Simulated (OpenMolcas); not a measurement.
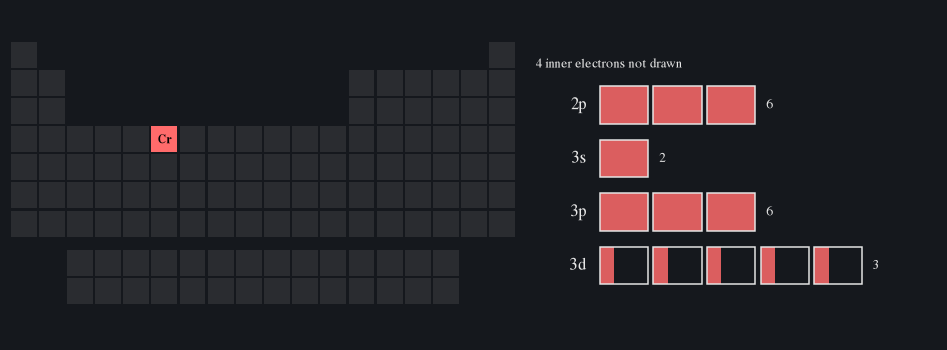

Figure 1. Left, the place of chromium in the periodic table; right, the outer shells of the leading configuration of the lowest level: a box for each of the 2l + 1 orbitals, shaded by the share of the shell that is filled, with the electron count at the right.

# Multiconfigurational calculation for Cr³⁺ (part 1 of 2)

- system: Cr³⁺, among 6 point charges of −2 e at 1.77 Å, tetragonal octahedron (D4h), axial distortion 1.09, whose field is part of the energies.
- method: state-averaged CASSCF, active space 3 electrons in the shell 3d, basis ANO-RCC-VDZP, DKH2 scalar Hamiltonian, spin-orbit coupling by RASSI with atomic mean-field integrals (OpenMolcas)

### The input
```
&GATEWAY
Coord
1

Cr 0.0 0.0 0.0
Basis=ANO-RCC-VDZP
Group=XYZ
NoMove
AngMom=0.0 0.0 0.0
AMFI
XField
3 Angstrom 0
1.770000 0.000000 0.000000 -2.000000
0.000000 1.770000 0.000000 -2.000000
0.000000 0.000000 1.929300 -2.000000
&SEWARD
&RASSCF
FileOrb=start.orb
Symmetry=1
Spin=4
nActEl=3 0 0
Inactive=3 6
Ras2=5 0
CIRoot=10 10 1
SDav=10
CIMx=300
Iter=120 100
PrWF=0.3
OrbListing=Nothing
MaxOrb=0
>>> COPY $Project.JobIph JOB001
&RASSCF
FileOrb=start.orb
Symmetry=1
Spin=2
nActEl=3 0 0
Inactive=3 6
Ras2=5 0
CIRoot=40 40 1
SDav=40
CIMx=300
Iter=120 100
PrWF=0.3
OrbListing=Nothing
MaxOrb=0
>>> COPY $Project.JobIph JOB002
&RASSI
NrOfJobIphs=2 10 40
1 2 3 4 5 6 7 8 9 10
1 2 3 4 5 6 7 8 9 10 11 12 13 14 15 16 17 18 19 20 21 22 23 24 25 26 27
28 29 30 31 32 33 34 35 36 37 38 39 40
IphNames
JOB001
JOB002
EJob
SpinOrbit
DIPRint=1.0
SOCoupling=1000.0
Subsets=2
Property=9
'ANGMOM' 1 'ANGMOM' 2 'ANGMOM' 3 'MLTPL  1' 1 'MLTPL  1' 2 'MLTPL  1' 3
'AMFI' 1 'AMFI' 2 'AMFI' 3
SOProperty=3
'ANGMOM' 1 'ANGMOM' 2 'ANGMOM' 3
```

The file start.orb holds starting orbitals from an earlier step. A driver script formed the levels outside the program, from RASSI's spin-orbit matrix and the active-space energies, averaged over the components of each term or state.

Run as:
```bash
OMP_NUM_THREADS=1 MOLCAS_MEM=1689 MOLCAS_PROJECT=a pymolcas a.inp > a.log  # once for each step of the input, in one work folder
```

### Log (extracts)
```
--- SEWARD ---
Basis set label: CR.ANO-RCC...5S4P2D1F.

      Electronic valence basis set:
      ------------------
      Associated Effective Charge  24.000000 au
      Associated Actual Charge     24.000000 au
      Nuclear Model: Point charge

      Shell  nPrim  nBasis  Cartesian Spherical Contaminant
         s      21       5        X
         p      15       4        X
         d      10       2                 X
         f       6       1                 X
                  Relativistic Douglas-Kroll-Hess integrals:
                    - DKH order of Hamiltonian: 2
                    - DKH order of Properties : 0
                  Atomic mean-field integrals
--- RASSCF ---
Wave function specifications:
      -----------------------------

      Number of closed shell electrons          18
      Number of electrons in active shells       3
      Max number of holes in RAS1 space          0
      Max nr of electrons in RAS3 space          0
      Number of inactive orbitals                9
      Number of active orbitals                  5
      Number of secondary orbitals              20
      Spin quantum number                      1.5
      State symmetry                             1
Orbital specifications:
      -----------------------

      Symmetry species                           1   2
                                                ag  au
      Frozen orbitals                            0   0
      Inactive orbitals                          3   6
      Active orbitals                            5   0
      RAS1 orbitals                              0   0
      RAS2 orbitals                              5   0
      RAS3 orbitals                              0   0
      Secondary orbitals                         7  13
      Deleted orbitals                           0   0
      Number of basis functions                 15  19
      Number of CSFs                            10
      Number of root(s) required                10
      Iter CI   SX   CI       RASSCF       Energy    max ROT     max BLB   max BLB  Level Ln srch  Step   QN
          iter iter root      energy       change     param      element    value   shift minimum  type update
 Nr of preliminary CI iterations:   1
      Total energies have been shifted. Add                -1000.00 au
        1   1    7    0   -57.98400200    0.00E+00  -2.18E-01*   4  10 2 -3.89E-01*  0.28   0.00    SX    NO
        2   1    8    0   -58.20003239   -2.16E-01*  3.03E-02    6  12 2  1.79E-01*  0.54   0.00    SX    NO
        3   1    7    0   -58.21300043   -1.30E-02* -1.54E-02    3  12 2  1.80E-02*  0.47   0.00    SX    NO
        4   1    7    0   -58.21380150   -8.01E-04* -2.42E-03    6  12 2  1.20E-02*  0.49   0.00    SX    NO
        5   1    6    0   -58.21386099   -5.95E-05* -9.20E-04    3  12 2  1.22E-03*  0.49   0.88    QN   YES
        6   1    5    0   -58.21386564   -4.65E-06* -4.29E-04    8  15 1  1.76E-04*  0.49   1.20    QN   YES
        7   1    5    0   -58.21386586   -2.27E-07* -1.02E-04    6   9 2 -4.07E-05   0.49   1.08    QN   YES
        8   1    4    0   -58.21386587   -6.61E-09  -4.00E-05    6  13 1 -1.05E-05   0.49   1.36    QN   YES
      Convergence after  8 iterations
        9   1    4    0   -58.21386587   -7.95E-10  -4.00E-05    3  10 1 -2.75E-06   0.49   1.36    QN   YES
      Natural orbitals and occupation numbers for root  1
      sym 1:   1.000000   0.000000   0.000000   1.000000   1.000000
      Natural orbitals and occupation numbers for root  2
      sym 1:   1.000000   0.132418   0.867582   0.867582   0.132418
      Natural orbitals and occupation numbers for root  3
      sym 1:   1.000000   0.132418   0.867582   0.867582   0.132418
::    RASSCF root number  1 Total energy:  -1058.27883949
::    RASSCF root number  2 Total energy:  -1058.24776525
::    RASSCF root number  3 Total energy:  -1058.24776525
::    RASSCF root number  4 Total energy:  -1058.24138967
::    RASSCF root number  5 Total energy:  -1058.22453940
::    RASSCF root number  6 Total energy:  -1058.21751502
::    RASSCF root number  7 Total energy:  -1058.21751502
::    RASSCF root number  8 Total energy:  -1058.16108519
::    RASSCF root number  9 Total energy:  -1058.15112222
::    RASSCF root number 10 Total energy:  -1058.15112222
--- RASSCF ---
Wave function specifications:
      -----------------------------

      Number of closed shell electrons          18
      Number of electrons in active shells       3
      Max number of holes in RAS1 space          0
      Max nr of electrons in RAS3 space          0
      Number of inactive orbitals                9
      Number of active orbitals                  5
      Number of secondary orbitals              20
      Spin quantum number                      0.5
      State symmetry                             1
Orbital specifications:
      -----------------------

      Symmetry species                           1   2
                                                ag  au
      Frozen orbitals                            0   0
      Inactive orbitals                          3   6
      Active orbitals                            5   0
      RAS1 orbitals                              0   0
      RAS2 orbitals                              5   0
      RAS3 orbitals                              0   0
      Secondary orbitals                         7  13
      Deleted orbitals                           0   0
      Number of basis functions                 15  19
      Number of CSFs                            40
      Number of root(s) required                40
      Iter CI   SX   CI       RASSCF       Energy    max ROT     max BLB   max BLB  Level Ln srch  Step   QN
          iter iter root      energy       change     param      element    value   shift minimum  type update
 Nr of preliminary CI iterations:   1
      Total energies have been shifted. Add                -1000.00 au
        1   1    5    0   -58.09977966    0.00E+00   1.51E-02    6  13 1 -1.36E-02*  0.47   0.00    SX    NO
        2   1    7    0   -58.10085457   -1.07E-03* -1.87E-03    4  12 2 -1.33E-02*  0.45   0.00    SX    NO
        3   1    6    0   -58.10094346   -8.89E-05* -1.28E-03    1  12 2 -1.16E-03*  0.45   0.00    SX    NO
        4   1    6    0   -58.10095145   -7.99E-06* -5.29E-04    6  10 2 -1.07E-03*  0.45   0.00    SX    NO
        5   1    5    0   -58.10095225   -7.95E-07* -3.95E-04    3  11 2 -9.64E-05   0.45   1.14    QN   YES
        6   1    5    0   -58.10095236   -1.09E-07* -1.11E-04    4  12 2  3.28E-05   0.45   1.09    QN   YES
        7   1    5    0   -58.10095236   -4.58E-09  -5.80E-05    4  12 2  1.28E-05   0.45   1.50    QN   YES
      Convergence after  7 iterations
        8   1    5    0   -58.10095236   -8.77E-10  -5.80E-05    4   9 2 -1.56E-06   0.45   1.50    QN   YES
      Natural orbitals and occupation numbers for root  1
      sym 1:   0.021729   0.989748   0.102288   0.896486   0.989748
      Natural orbitals and occupation numbers for root  2
      sym 1:   0.061352   0.991527   0.038729   0.954196   0.954196
      Natural orbitals and occupation numbers for root  3
      sym 1:   0.092331   1.333202   0.053466   0.583593   0.937409
::    RASSCF root number  1 Total energy:  -1058.19121562
::    RASSCF root number  2 Total energy:  -1058.18901905
::    RASSCF root number  3 Total energy:  -1058.18759100
::    RASSCF root number  4 Total energy:  -1058.18759100
::    RASSCF root number  5 Total energy:  -1058.18537490
::    RASSCF root number  6 Total energy:  -1058.16772809
::    RASSCF root number  7 Total energy:  -1058.16518473
::    RASSCF root number  8 Total energy:  -1058.16249285
::    RASSCF root number  9 Total energy:  -1058.16249285
::    RASSCF root number 10 Total energy:  -1058.15639325
::    RASSCF root number 11 Total energy:  -1058.15639325
::    RASSCF root number 12 Total energy:  -1058.15122468
::    RASSCF root number 13 Total energy:  -1058.14988090
::    RASSCF root number 14 Total energy:  -1058.14441975
::    RASSCF root number 15 Total energy:  -1058.14190983
::    RASSCF root number 16 Total energy:  -1058.14190983
::    RASSCF root number 17 Total energy:  -1058.13378922
::    RASSCF root number 18 Total energy:  -1058.12969058
::    RASSCF root number 19 Total energy:  -1058.11976852
::    RASSCF root number 20 Total energy:  -1058.11976852
::    RASSCF root number 21 Total energy:  -1058.11675965
::    RASSCF root number 22 Total energy:  -1058.11675965
::    RASSCF root number 23 Total energy:  -1058.11611199
::    RASSCF root number 24 Total energy:  -1058.10296633
::    RASSCF root number 25 Total energy:  -1058.09515197
::    RASSCF root number 26 Total energy:  -1058.09515197
::    RASSCF root number 27 Total energy:  -1058.08823971
::    RASSCF root number 28 Total energy:  -1058.07365747
::    RASSCF root number 29 Total energy:  -1058.06652967
::    RASSCF root number 30 Total energy:  -1058.06210785
```

(Continued in part 2.) Outcome of the run: converged.

Cost: the OpenMolcas run behind this needed 10 s (wall time) on one thread of Arm Neoverse V1. The host was shared with other jobs.
